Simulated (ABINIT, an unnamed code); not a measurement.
# MgH2O2 (C2): changed settings of a GW run in ABINIT

A base run on MgH2O2 (C2), then changed inputs.

Calculated with ABINIT 10.8.3; LDA and many-body steps on it, plane waves.

## 1. The starting structure

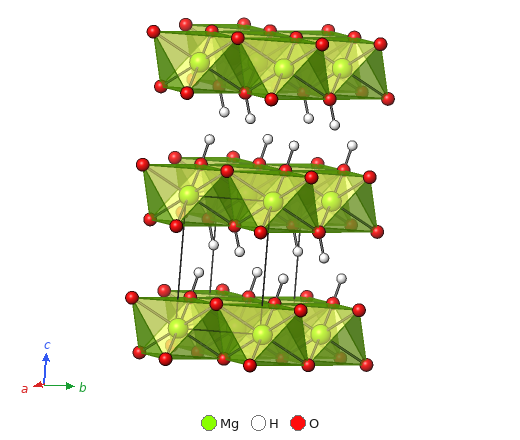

The cell as given, from a free direction (magnesium green, hydrogen white, oxygen red). 1×2×2 cells are drawn. This picture shows the conventional cell, with its axes. Some periodic images of atoms are drawn too.

The cell and positions are those that the Materials Project relaxed with its own functionals (PBE, PBE+U or r2SCAN), kept fixed.

## 2. Screening, 4×4×2 mesh, 63 bands, screening to 141.5 eV

This step: ABINIT 10.8.3; RPA screening on LDA, plane waves, norm-conserving pseudopotentials.

The RPA dielectric matrix is built and inverted for each q.

Input file run.abi:

```
acell 3*1.0 Angstrom
rprim 
  2.757685000000 -1.585117000000 0.000000000000
  2.757685000000 1.585117000000 0.000000000000
  -0.421957000000 0.000000000000 4.872083000000
ntypat 3
znucl 12 1 8
natom 5
typat 1 2 2 3 3
xred 
  0.969525000000 0.030475000000 -0.000000000000
  0.192992000000 0.412424000000 0.592471000000
  0.587576000000 0.807008000000 0.407529000000
  0.283862000000 0.341340000000 0.784642000000
  0.658660000000 0.716138000000 0.215358000000
pp_dirpath "pseudos"
pseudos "Mg.upf, H.upf, O.upf"
ecut 38
ngkpt 4 4 2
nshiftk 1
shiftk 0 0 0
kptopt 1
chksymbreak 0
istwfk *1
occopt 1
irdwfk 1
optdriver 3
nband 63
ecuteps 5.2
inclvkb 2
awtr 1
symchi 1
indata_prefix "in"
outdata_prefix "out"
tmpdata_prefix "tmp"
```

The run is started by

```
$ OMP_NUM_THREADS=1 mpirun -n 4 abinit run.abi > log
```

Output:

```text
.Version 10.8.3 of ABINIT. v10.8.2 released Aug 2026.

 Symmetries : space group C2 (#  5); Bravais mC (1-face-center monocl.)
[... echo of the input left out ...]
== DATASET  1 ==================================================================
-   mpi_nproc: 4, omp_nthreads: 1 (-1 if OMP is not activated)

--- !DatasetInfo
iteration_state: {dtset: 1, }
dimensions: {natom: 5, nkpt: 14, mband: 63, nsppol: 1, nspinor: 1, nspden: 1, mpw: 3246, }
cutoff_energies: {ecut:  38.0, pawecutdg:  -1.0, }
electrons: {nelect:   2.40000000E+01, charge:   0.00000000E+00, occopt:   1.00000000E+00, tsmear:   1.00000000E-02, }

 SCREENING: Calculation of the susceptibility and dielectric matrices

 Based on a program developped by R.W. Godby, V. Olevano, G. Onida, and L. Reining.
 Incorporated in ABINIT by V. Olevano, G.-M. Rignanese, and M. Torrent.
.Using double precision arithmetic ; gwpc =  8

[... cell and pseudopotentials left out ...]
--------------------------------------------------------------------------------

 ==== K-mesh for the wavefunctions ====
 Number of points in the irreducible wedge :    14
[... list of points left out ...]
 Together with  2 symmetry operations and time-reversal symmetry
 yields    32 points in the full Brillouin Zone.

 ==== Q-mesh for the screening function ====
 Number of points in the irreducible wedge :    14
[... list of points left out ...]
 Together with  2 symmetry operations and time-reversal symmetry
 yields    32 points in the full Brillouin Zone.

 setmesh: FFT mesh size selected  =    24x   24x   36
          total number of points  =        20736

 vcoul_init : cutoff-mode = AUXILIARY_FUNCTION
 q-points for optical limit:   1
     1)      0.000010    0.000020    0.000030

- screening: taking advantage of time-reversal symmetry
- Maximum band index for partially occupied states nbvw = 12
- Remaining bands to be divided among processors   nbcw = 51
- Number of bands treated by each node ~12

 Number of electrons calculated from density =   24.0000; Expected =   24.0000
 average of density, n =  0.083496
 r_s =    1.4193
 omega_plasma =   27.8732 [eV]

 calculating chi0 at frequencies [eV] :
  1    0.000000E+00    0.000000E+00
  2    0.000000E+00    2.787325E+01

--------------------------------------------------------------------------------
  q-point number  1        q = ( 0.000000, 0.000000, 0.000000) [r.l.u.]
--------------------------------------------------------------------------------
[... chi0 elements left out ...]
 For q-point:  0.000010 0.000020 0.000030
  dielectric constant =   2.5999
  dielectric constant without local fields =   2.8189

  Average fulfillment of the sum rule on Im[epsilon] for q-point    1 :     48.24  [%]
[... wings left out ...]
  q-point number  2        q = ( 0.250000, 0.000000, 0.000000) [r.l.u.]
--------------------------------------------------------------------------------
[... chi0 elements left out ...]
  Average fulfillment of the sum rule on Im[epsilon] for q-point    2 :     57.49  [%]

 [... 12 further q-points ...]
```

It took 19 s on 4 MPI ranks of Arm Neoverse V2, shared host; peak memory 0.85 GiB.

This step gave:

| Quantity | Value |
| --- | --- |
| ε∞ with local fields, on this mesh, along the program's q direction | 2.600 |
| the same without local fields | 2.819 |
| plasma frequency | 27.87 eV |
| plane waves in the screening matrix | 157 |

Local fields lower ε∞ by 8 %. On a Γ-centred mesh this coarse the value itself is usually too large, while a short band sum pulls it down.

## 3. Base

The self-energy is evaluated for the states that the input lists, and the levels follow from it, in one-shot runs by the linearised quasiparticle equation.

This step: G0W0 on LDA, plane waves, norm-conserving pseudopotentials.

Changes to run.abi since step 2:

```diff
@@ -26,8 +26,15 @@
 irdwfk 1
-optdriver 3
+optdriver 4
 nband 63
+gwcalctyp 0
+ecutsigx 38
+symsigma 1
+nkptgw 1
+kptgw 
+  0.0000000000 0.0000000000 0.0000000000
+bdgw 
+  11 14
 ecuteps 5.2
-inclvkb 2
-awtr 1
-symchi 1
+irdscr 1
+ppmodel 1
 indata_prefix "in"
```

Output:

```text
.Version 10.8.3 of ABINIT. v10.8.2 released Aug 2026.

 Symmetries : space group C2 (#  5); Bravais mC (1-face-center monocl.)
[... echo of the input left out ...]
== DATASET  1 ==================================================================
-   mpi_nproc: 4, omp_nthreads: 1 (-1 if OMP is not activated)

--- !DatasetInfo
iteration_state: {dtset: 1, }
dimensions: {natom: 5, nkpt: 14, mband: 63, nsppol: 1, nspinor: 1, nspden: 1, mpw: 3246, }
cutoff_energies: {ecut:  38.0, pawecutdg:  -1.0, }
electrons: {nelect:   2.40000000E+01, charge:   0.00000000E+00, occopt:   1.00000000E+00, tsmear:   1.00000000E-02, }

 SIGMA: Calculation of the GW corrections

 Based on a program developped by R.W. Godby, V. Olevano, G. Onida, and L. Reining.
 Incorporated in ABINIT by V. Olevano, G.-M. Rignanese, and M. Torrent.
.Using double precision arithmetic ; gwpc =  8

[... cell and pseudopotentials left out ...]
--------------------------------------------------------------------------------

 ==== K-mesh for the wavefunctions ====
 Number of points in the irreducible wedge :    14
[... list of points left out ...]
 Together with  2 symmetry operations and time-reversal symmetry
 yields    32 points in the full Brillouin Zone.

 ==== Q-mesh for screening function ====
 Number of points in the irreducible wedge :    14
[... list of points left out ...]
 Together with  2 symmetry operations and time-reversal symmetry
 yields    32 points in the full Brillouin Zone.

 vcoul_init : cutoff-mode = AUXILIARY_FUNCTION
 q-points for optical limit:   1
     1)      0.000010    0.000020    0.000030
 setmesh: FFT mesh size selected  =    36x   36x   54
          total number of points  =        69984

 Number of electrons calculated from density =   24.0000; Expected =   24.0000
 average of density, n =  0.083496
 r_s =    1.4193
 omega_plasma =   27.8732 [eV]

 === KS Band Gaps ===
  >>>> For spin  1
   Minimum direct gap =   3.9678 [eV], located at k-point      :   0.0000  0.0000  0.0000
   Fundamental gap    =   3.9678 [eV], Top of valence bands at :   0.0000  0.0000  0.0000
                                       Bottom of conduction at :   0.0000  0.0000  0.0000
 SIGMA fundamental parameters:
 PLASMON POLE MODEL  1
 number of plane-waves for SigmaX                 3215
 number of plane-waves for SigmaC and W            157
 number of plane-waves for wavefunctions          3215
 number of bands                                    63
 number of independent spin polarizations            1
 number of spinorial components                      1
 number of k-points in IBZ                          14
 number of q-points in IBZ                          14
 number of symmetry operations                       2
 number of k-points in BZ                           32
 number of q-points in BZ                           32
 number of frequencies for dSigma/dE                 9
 frequency step for dSigma/dE [eV]                0.25
 number of omega for Sigma on real axis              0
 max omega for Sigma on real axis  [eV]           0.00
 zcut for avoiding poles [eV]                     0.10

 EPSILON^-1 parameters (SCR file):
 dimension of the eps^-1 matrix on file            157
 dimension of the eps^-1 matrix used               157
 number of plane-waves for wavefunctions          3215
 number of bands                                    63
 number of q-points in IBZ                          14
 number of frequencies                               2
 number of real frequencies                          1
 number of imag frequencies                          1

 matrix elements of self-energy operator (all in [eV])

 Perturbative Calculation

--- !SelfEnergy_ee
iteration_state: {dtset: 1, }
kpoint     : [   0.000,    0.000,    0.000, ]
spin       : 1
KS_gap     :    3.968
QP_gap     :    6.881
Delta_QP_KS:    2.913
data: !SigmaeeData |
     Band     E0 <VxcDFT>   SigX SigC(E0)      Z dSigC/dE  Sig(E)    E-E0       E
       11   0.244 -19.618 -25.623   4.344   0.805  -0.242 -20.955  -1.337  -1.092
       12   0.279 -19.664 -25.588   4.301   0.805  -0.243 -20.970  -1.306  -1.027
       13   4.247 -11.595  -6.750  -2.981   0.862  -0.160  -9.988   1.607   5.854
       14   8.714  -9.711  -4.378  -3.333   0.871  -0.148  -7.969   1.742  10.456

== END DATASET(S) ==============================================================
================================================================================

 -outvars: echo values of variables after computation  --------
           etotal      0.0000000000E+00
            nband          63
             nkpt          14
          spgroup           5
 [... the other variables as echoed above ...]

 Calculation completed.
```

Wall time 3.1 s (4 MPI ranks); peak memory 0.58 GiB; 12 s of CPU time.

Numbers from this step:

| Quantity | Value |
| --- | --- |
| G0W0 gap on the points computed | 6.881 eV |
| starting gap on the mesh | 3.968 eV |
| k of the valence top | 0, 0, 0 |
| k of the conduction bottom | 0, 0, 0 |
| Z at the valence top | 0.805 |
| Z at the conduction bottom | 0.862 |
| least direct G0W0 gap on the computed points | 6.881 eV |

The gap on the mesh goes from 3.97 eV to 6.88 eV, a correction of +2.91 eV.

## 4. No symmetry in the self-energy

Changes to run.abi since step 3:

```diff
@@ -30,3 +30,3 @@
 ecutsigx 38
-symsigma 1
+symsigma 0
 nkptgw 1
```

Output:

```text
.Version 10.8.3 of ABINIT. v10.8.2 released Aug 2026.

 Symmetries : space group C2 (#  5); Bravais mC (1-face-center monocl.)
[... echo of the input left out ...]
== DATASET  1 ==================================================================
-   mpi_nproc: 4, omp_nthreads: 1 (-1 if OMP is not activated)

--- !DatasetInfo
iteration_state: {dtset: 1, }
dimensions: {natom: 5, nkpt: 14, mband: 63, nsppol: 1, nspinor: 1, nspden: 1, mpw: 3246, }
cutoff_energies: {ecut:  38.0, pawecutdg:  -1.0, }
electrons: {nelect:   2.40000000E+01, charge:   0.00000000E+00, occopt:   1.00000000E+00, tsmear:   1.00000000E-02, }

 SIGMA: Calculation of the GW corrections

 Based on a program developped by R.W. Godby, V. Olevano, G. Onida, and L. Reining.
 Incorporated in ABINIT by V. Olevano, G.-M. Rignanese, and M. Torrent.
.Using double precision arithmetic ; gwpc =  8

[... cell and pseudopotentials left out ...]
--------------------------------------------------------------------------------

 ==== K-mesh for the wavefunctions ====
 Number of points in the irreducible wedge :    14
[... list of points left out ...]
 Together with  2 symmetry operations and time-reversal symmetry
 yields    32 points in the full Brillouin Zone.

 ==== Q-mesh for screening function ====
 Number of points in the irreducible wedge :    14
[... list of points left out ...]
 Together with  2 symmetry operations and time-reversal symmetry
 yields    32 points in the full Brillouin Zone.

 vcoul_init : cutoff-mode = AUXILIARY_FUNCTION
 q-points for optical limit:   1
     1)      0.000010    0.000020    0.000030
 setmesh: FFT mesh size selected  =    36x   36x   54
          total number of points  =        69984

 Number of electrons calculated from density =   24.0000; Expected =   24.0000
[...]
number of k-points in IBZ                          14
 number of q-points in IBZ                          14
 number of symmetry operations                       2
 number of k-points in BZ                           32
 number of q-points in BZ                           32
 number of frequencies for dSigma/dE                 9
 frequency step for dSigma/dE [eV]                0.25
 number of omega for Sigma on real axis              0
 max omega for Sigma on real axis  [eV]           0.00
 zcut for avoiding poles [eV]                     0.10

 EPSILON^-1 parameters (SCR file):
 dimension of the eps^-1 matrix on file            157
 dimension of the eps^-1 matrix used               157
 number of plane-waves for wavefunctions          3215
 number of bands                                    63
 number of q-points in IBZ                          14
 number of frequencies                               2
 number of real frequencies                          1
 number of imag frequencies                          1

 matrix elements of self-energy operator (all in [eV])

 Perturbative Calculation

--- !SelfEnergy_ee
iteration_state: {dtset: 1, }
kpoint     : [   0.000,    0.000,    0.000, ]
spin       : 1
KS_gap     :    3.968
QP_gap     :    6.881
Delta_QP_KS:    2.913
data: !SigmaeeData |
     Band     E0 <VxcDFT>   SigX SigC(E0)      Z dSigC/dE  Sig(E)    E-E0       E
       11   0.244 -19.618 -25.623   4.344   0.805  -0.242 -20.955  -1.337  -1.092
       12   0.279 -19.664 -25.588   4.301   0.805  -0.243 -20.970  -1.306  -1.027
       13   4.247 -11.595  -6.750  -2.981   0.862  -0.160  -9.988   1.607   5.854
       14   8.714  -9.711  -4.378  -3.333   0.871  -0.148  -7.969   1.742  10.456

== END DATASET(S) ==============================================================
================================================================================

 -outvars: echo values of variables after computation  --------
           etotal      0.0000000000E+00
            nband          63
             nkpt          14
          spgroup           5
 [... the other variables as echoed above ...]

 Calculation completed.
```

The job ended after 4.5 s (4 MPI ranks; peak memory 0.58 GiB).

Numbers from this step:

```
G0W0 gap on the points computed              : 6.881 eV
starting gap on the mesh                     : 3.968 eV
k of the valence top                         : 0, 0, 0
k of the conduction bottom                   : 0, 0, 0
Z at the valence top                         : 0.805
Z at the conduction bottom                   : 0.862
least direct G0W0 gap on the computed points : 6.881 eV
```

Against G0W0 in ABINIT (4×4×2 mesh, 63 bands, screening to 141.5 eV, Godby-Needs plasmon pole), the gap moves by +0.000 eV.

## 5. Screening cutoff above the file's

Changes to run.abi since step 4:

```diff
@@ -30,3 +30,3 @@
 ecutsigx 38
-symsigma 0
+symsigma 1
 nkptgw 1
@@ -36,3 +36,3 @@
   11 14
-ecuteps 5.2
+ecuteps 20.8
 irdscr 1
```

Output:

```text
.Version 10.8.3 of ABINIT. v10.8.2 released Aug 2026.

 Symmetries : space group C2 (#  5); Bravais mC (1-face-center monocl.)
[... echo of the input left out ...]
== DATASET  1 ==================================================================
-   mpi_nproc: 4, omp_nthreads: 1 (-1 if OMP is not activated)

--- !DatasetInfo
iteration_state: {dtset: 1, }
dimensions: {natom: 5, nkpt: 14, mband: 63, nsppol: 1, nspinor: 1, nspden: 1, mpw: 3246, }
cutoff_energies: {ecut:  38.0, pawecutdg:  -1.0, }
electrons: {nelect:   2.40000000E+01, charge:   0.00000000E+00, occopt:   1.00000000E+00, tsmear:   1.00000000E-02, }

 SIGMA: Calculation of the GW corrections

 Based on a program developped by R.W. Godby, V. Olevano, G. Onida, and L. Reining.
 Incorporated in ABINIT by V. Olevano, G.-M. Rignanese, and M. Torrent.
.Using double precision arithmetic ; gwpc =  8

[... cell and pseudopotentials left out ...]
--------------------------------------------------------------------------------

 ==== K-mesh for the wavefunctions ====
 Number of points in the irreducible wedge :    14
[... list of points left out ...]
 Together with  2 symmetry operations and time-reversal symmetry
 yields    32 points in the full Brillouin Zone.

 ==== Q-mesh for screening function ====
 Number of points in the irreducible wedge :    14
[... list of points left out ...]
 Together with  2 symmetry operations and time-reversal symmetry
 yields    32 points in the full Brillouin Zone.

 vcoul_init : cutoff-mode = AUXILIARY_FUNCTION
 q-points for optical limit:   1
     1)      0.000010    0.000020    0.000030
 setmesh: FFT mesh size selected  =    36x   36x   54
          total number of points  =        69984

 Number of electrons calculated from density =   24.0000; Expected =   24.0000
[...]
number of k-points in IBZ                          14
 number of q-points in IBZ                          14
 number of symmetry operations                       2
 number of k-points in BZ                           32
 number of q-points in BZ                           32
 number of frequencies for dSigma/dE                 9
 frequency step for dSigma/dE [eV]                0.25
 number of omega for Sigma on real axis              0
 max omega for Sigma on real axis  [eV]           0.00
 zcut for avoiding poles [eV]                     0.10

 EPSILON^-1 parameters (SCR file):
 dimension of the eps^-1 matrix on file            157
 dimension of the eps^-1 matrix used               157
 number of plane-waves for wavefunctions          3215
 number of bands                                    63
 number of q-points in IBZ                          14
 number of frequencies                               2
 number of real frequencies                          1
 number of imag frequencies                          1

 matrix elements of self-energy operator (all in [eV])

 Perturbative Calculation

--- !SelfEnergy_ee
iteration_state: {dtset: 1, }
kpoint     : [   0.000,    0.000,    0.000, ]
spin       : 1
KS_gap     :    3.968
QP_gap     :    6.881
Delta_QP_KS:    2.913
data: !SigmaeeData |
     Band     E0 <VxcDFT>   SigX SigC(E0)      Z dSigC/dE  Sig(E)    E-E0       E
       11   0.244 -19.618 -25.623   4.344   0.805  -0.242 -20.955  -1.337  -1.092
       12   0.279 -19.664 -25.588   4.301   0.805  -0.243 -20.970  -1.306  -1.027
       13   4.247 -11.595  -6.750  -2.981   0.862  -0.160  -9.988   1.607   5.854
       14   8.714  -9.711  -4.378  -3.333   0.871  -0.148  -7.969   1.742  10.456

== END DATASET(S) ==============================================================
================================================================================

 -outvars: echo values of variables after computation  --------
           etotal      0.0000000000E+00
            nband          63
             nkpt          14
          spgroup           5
 [... the other variables as echoed above ...]

 Calculation completed.
```

Wall time 3.2 s (4 MPI ranks); peak memory 0.66 GiB.

The run ended normally, though the input holds a fault or crude settings.

The fault put into this input: screening cutoff above the file's. It printed a gap of 6.88 eV, the value of the sound run: the program fell back on what its files hold, so an unchanged gap is no proof of convergence.

## 6. The runs together

Times are wall times on 4 MPI ranks of Arm Neoverse V2, shared host, good to a factor of about two. A run's time includes the screening step that it read.

```csv
run,mesh,bands,screening cutoff (eV),DFT gap (eV),gap on the mesh (eV),direct (eV),ε∞ used,time
base,4×4×2,63,141.5,3.968,6.881,6.881,2.60,22 s
no symmetry in the self-energy,4×4×2,63,141.5,3.968,6.881,6.881,2.60,23 s
```

## 7. What came out

```yaml
base: 6.881 eV
no_symmetry_in_the_self_energy: 6.881 eV
known_limits: not at the basis limit; coarse k mesh
```

In words: No symmetry in the self-energy: no change against base (keys changed: symsigma). Bands and cutoff are finite, so the gap is not at the basis limit. The miss can reach some tenths of an eV and take either sign; the mesh is an error of its own. In the G0W0 runs levels were corrected at 1 k point alone, so a gap called «on the mesh» is the least over those, and an edge elsewhere would be missed. The 4×4×2 mesh is coarse for this cell, which bears on the long-range parts of exchange and screening.

[Paths, hosts, dates, memory and timing lines, banners, echoed tables and standing remarks are left out of the program output.]

[Logs are printed without paths, hosts, clocks, repeated set-up lines and the standing remarks that a program may print on its own settings, such as how far it seeks lower states.]

[Runs of the session that timed out or met a known fault of the program may be left out.]

[Hosts, paths, dates, database ids (printed as entryN), source tags and the programs' standing remarks are cut or masked in the printed files.]

[G0W0 gaps are taken among the corrected bands and points alone; a level outside them can change the order at an edge.]

[Where the unnamed code stands beside ABINIT at settings called matched, ABINIT's density can come from a denser mesh and the files from another edition; pairs whose starting gaps differed by over 0.03 eV were left out, so agreement reads better than it is.]
